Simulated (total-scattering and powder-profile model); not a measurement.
# Small-angle scattering by a nanoparticle of FeNiPO₅

A sphere 1.6 nm across, with 187 atoms, was cut from crystalline FeNiPO₅, and its scattering of X-rays was summed over all pairs of atoms. It lies in vacuum.

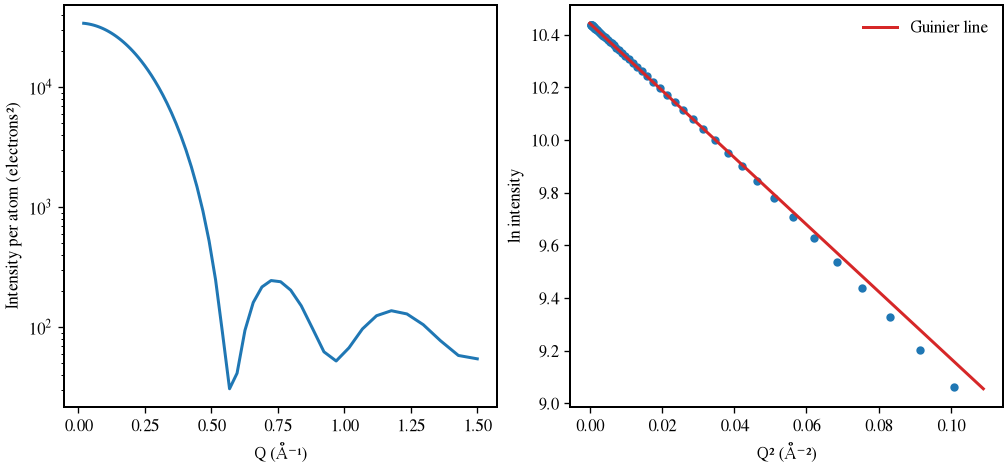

At small Q the intensity follows exp(−Q²R_g²/3). The slope of ln I against Q² is −12.7 Å², so R_g = √(3 × 12.7) = 6.2 Å; the atoms' positions give 6.1 Å. For a smooth sphere R_g = √(3/5) R, 6.2 Å for the radius of 8 Å. The first minimum, at 0.58 Å⁻¹, tells the size too: a sphere has it where QR = 4.49, so R = 7.8 Å.

Values given without a source come from calculations.
